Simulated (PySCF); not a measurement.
**B2PLYP/STO-6G run of [BH4]− (SMILES [H][B-]([H])([H])[H])**

Aim: the energy change on altering one bond length of [BH4]− at B2PLYP/STO-6G, from 2 runs. Input form: a Python script.

Program for the calculation: PySCF 2.14.0.

10 further runs of the same task are left out: 1 that didn't finish, 9 set aside as unsound or not needed.

**1. The structure to begin with**

The species is [BH4]− (5 atoms), meant as a singlet with charge -1. As SMILES, `[H][B-]([H])([H])[H]`. The shape is that of a GFN2-xTB optimisation.

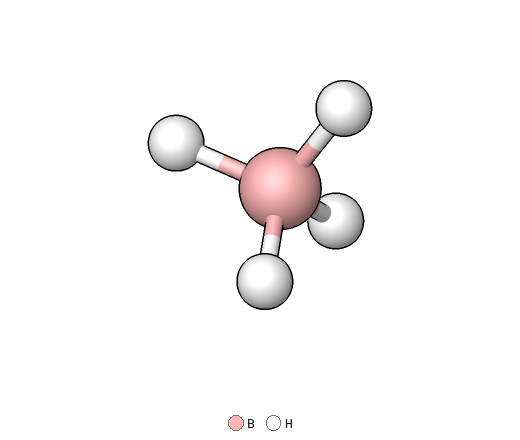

The structure, seen from a chosen angle (boron pink, hydrogen white).

**2. A single-point energy at B2PLYP/STO-6G**

File geometry.xyz:

```xyz
5
BH4
B      0.000000    -0.000190    -0.000050
H      0.011880    -0.020580     1.229120
H      1.154650     0.011840    -0.420810
H     -0.587600     1.007810    -0.387560
H     -0.578930    -0.998880    -0.420690
```

File job.py:

```python
from pyscf import gto, dft, mp

mol = gto.M(
    atom='geometry.xyz',
    verbose=4,
    basis='sto-6g',
    charge=-1,
    max_memory=1860,
)

ks = dft.RKS(mol, xc='0.53*HF + 0.47*B88, 0.73*LYP')
ks.grids.level = 5
ks.conv_tol = 1e-10
ks.kernel()
if not ks.converged:
    ks = ks.newton().run(ks.mo_coeff, ks.mo_occ)

pt = mp.MP2(ks, frozen=1).run()
e_tot = ks.e_tot + 0.27 * pt.e_corr
print('PT2 part  %.8f' % (0.27 * pt.e_corr))
print(f'total energy: {e_tot:.8f} hartree')
```

On the command line:

```
OMP_NUM_THREADS=1 python job.py
```

Output:

```text
PySCF version 2.14.0

[INPUT] num. atoms = 5
[INPUT] num. electrons = 10
[INPUT] charge = -1
[INPUT] spin (= nelec alpha-beta = 2S) = 0
[INPUT] symmetry False subgroup None
[INPUT] Mole.unit = angstrom
[INPUT] Symbol           X                Y                Z      unit          X                Y                Z       unit  Magmom
[INPUT]  1 B      0.000000000000  -0.000190000000  -0.000050000000 AA    0.000000000000  -0.000359047964  -0.000094486306 Bohr   0.0
[INPUT]  2 H      0.011880000000  -0.020580000000   1.229120000000 AA    0.022449946360  -0.038890563644   2.322700174225 Bohr   0.0
[INPUT]  3 H      1.154650000000   0.011840000000  -0.420810000000 AA    2.181972269729   0.022374357315  -0.795215650478 Bohr   0.0
[INPUT]  4 H     -0.587600000000   1.007810000000  -0.387560000000 AA   -1.110403070794   1.904484885598  -0.732382256836 Bohr   0.0
[INPUT]  5 H     -0.578930000000  -0.998880000000  -0.420690000000 AA   -1.094019145294  -1.887609631306  -0.794988883343 Bohr   0.0

nuclear repulsion = 10.192673180449
number of shells = 7
number of NR pGTOs = 54
number of NR cGTOs = 9
basis = sto-6g
ecp = {}

******** <class 'pyscf.dft.rks.RKS'> ********
method = RKS
initial guess = minao
damping factor = 0
level_shift factor = 0
DIIS = <class 'pyscf.scf.diis.CDIIS'>
diis_start_cycle = 1
diis_space = 8
diis_damp = 0
SCF conv_tol = 1e-10
SCF conv_tol_grad = None
SCF max_cycles = 50
direct_scf = True
direct_scf_tol = 1e-13
XC library pyscf.dft.libxc version 7.0.0
    S. Lehtola, C. Steigemann, M. J.T. Oliveira, and M. A.L. Marques.,  SoftwareX 7, 1–5 (2018)
XC functionals = 0.53*HF + 0.47*B88, 0.73*LYP
    A. D. Becke.,  Phys. Rev. A 38, 3098 (1988)
    C. Lee, W. Yang, and R. G. Parr.,  Phys. Rev. B 37, 785 (1988)
    B. Miehlich, A. Savin, H. Stoll, and H. Preuss.,  Chem. Phys. Lett. 157, 200 (1989)
radial grids:
    Treutler-Ahlrichs [JCP 102, 346 (1995); DOI:10.1063/1.469408] (M4) radial grids

becke partition: Becke, JCP 88, 2547 (1988); DOI:10.1063/1.454033
pruning grids: <function nwchem_prune>
grids dens level: 5
symmetrized grids: False
atomic radii adjust function: <function treutler_atomic_radii_adjust>
small_rho_cutoff = 0
Set gradient conv threshold to 1e-05
Initial guess from minao.
tot grids = 137320
init E= -26.7344368533504
  HOMO = -0.314675839396789  LUMO = 0.463857599542564  gap/eV = 21.18497
cycle= 1 E= -26.9891711898384  delta_E= -0.255  |g|= 0.189  |ddm|= 2.03
  HOMO = 0.0215115004572142  LUMO = 0.931531864658635  gap/eV = 24.76292
cycle= 2 E= -27.0005490218096  delta_E= -0.0114  |g|= 0.0629  |ddm|= 0.36
  HOMO = 0.0022373027195519  LUMO = 0.901106420829977  gap/eV = 24.45947
cycle= 3 E= -27.0020396476046  delta_E= -0.00149  |g|= 0.00669  |ddm|=  0.1
  HOMO = 0.00313406949064888  LUMO = 0.902966808268255  gap/eV = 24.48570
cycle= 4 E= -27.0020569613389  delta_E= -1.73e-05  |g|= 0.000124  |ddm|= 0.0114
  HOMO = 0.00317300849366963  LUMO = 0.903002925913463  gap/eV = 24.48562
cycle= 5 E= -27.0020569660793  delta_E= -4.74e-09  |g|= 4.4e-07  |ddm|= 0.00018
  HOMO = 0.00317252778111633  LUMO = 0.903002962061493  gap/eV = 24.48563
cycle= 6 E= -27.0020569660794  delta_E= -8.53e-14  |g|= 3.11e-09  |ddm|= 7.17e-07
  HOMO = 0.00317252910886894  LUMO = 0.903002962796801  gap/eV = 24.48563
Extra cycle  E= -27.0020569660794  delta_E= -2.13e-14  |g|= 5.3e-10  |ddm|= 6.72e-09
converged SCF energy = -27.0020569660794

******** <class 'pyscf.mp.mp2.RMP2'> ********
nocc = 4, nmo = 8
frozen orbitals 1
E(RMP2) = -27.0616029102939  E_corr = -0.0595459442145682
E(SCS-RMP2) = -27.0721198906258  E_corr = -0.0700629245464176
E_corr(same-spin) = -0.00160639443584338
E_corr(oppo-spin) = -0.0579395497787248
PT2 part  -0.01607740
total energy: -27.01813437 hartree
```

It took 1.5 s on 1 thread of Arm Neoverse V2, shared host; peak memory 0.16 GiB.

**3. The distorted shape, same level**

File mol.xyz:

```xyz
5

B      0.470091    -0.806609     0.309965
H      0.481971    -0.826999     1.539135
H      1.624741    -0.794579    -0.110795
H     -0.587600     1.007810    -0.387560
H     -0.108839    -1.805299    -0.110675
```

File input.py:

```python
from pyscf import gto, dft, mp

mol = gto.M(
    atom='mol.xyz',
    charge=-1,
    verbose=3,
    max_memory=1860,
    basis='sto-6g',
    spin=0,
)

calc0 = dft.RKS(mol)
calc0.xc = '0.53*HF + 0.47*B88, 0.73*LYP'
calc0.conv_tol = 1e-10
calc0.grids.level = 5
calc0.kernel()
if not calc0.converged:
    calc0 = calc0.newton().run(calc0.mo_coeff, calc0.mo_occ)

pt = mp.MP2(calc0, frozen=1).run()
e_tot = calc0.e_tot + 0.27 * pt.e_corr
print('PT2 part  %.8f' % (0.27 * pt.e_corr))
print('E(%s) = %.9f' % ('B2PLYP', e_tot))
```

On the command line:

```
OMP_NUM_THREADS=1 python input.py
```

Output:

```text
converged SCF energy = -26.8377461124675
E(RMP2) = -26.935607990744  E_corr = -0.0978618782764951
E(SCS-RMP2) = -26.9519707552453  E_corr = -0.114224642777794
PT2 part  -0.02642271
E(B2PLYP) = -26.864168820
```

Run time: 1.4 s. Hardware: 1 thread of Arm Neoverse V2, shared host; peak memory 0.16 GiB.

**4. Summary of results**

Level: B2PLYP/STO-6G, 1 core orbital frozen.

| quantity | value |
| --- | --- |
| first shape: total energy | -27.01813 Eh |
| first shape: HOMO energy (SCF part's orbitals) | 0.09 eV |
| first shape: LUMO energy (SCF part's orbitals) | 24.57 eV |
| first shape: HOMO–LUMO gap (to an unbound level, set by the basis) | 24.49 eV |
| distorted shape: total energy | -26.86417 Eh |
| distorted shape: HOMO energy (SCF part's orbitals) | 3.23 eV |
| distorted shape: LUMO energy (SCF part's orbitals) | 12.70 eV |
| distorted shape: HOMO–LUMO gap (to an unbound level, set by the basis) | 9.46 eV |
| energy change with the B1–H4 bond stretched from 1.229 to 2.213 Å | 4.190 eV |

**Reading.** With the B1–H4 bond stretched from 1.229 to 2.213 Å the energy rises by 4.19 eV (404 kJ/mol). The first shape isn't relaxed at this level, so the change isn't measured from a minimum. The minimal basis adds a large error of its own. The HOMO (first shape) lies at positive energy, 0.09 eV; only total energies tell whether the electron is bound. Mulliken charges (distorted shape) run from -0.42 on H4 to -0.05 on B1; they depend strongly on the basis. The HOMO (distorted shape) lies at positive energy, 3.23 eV; only total energies tell whether the electron is bound.
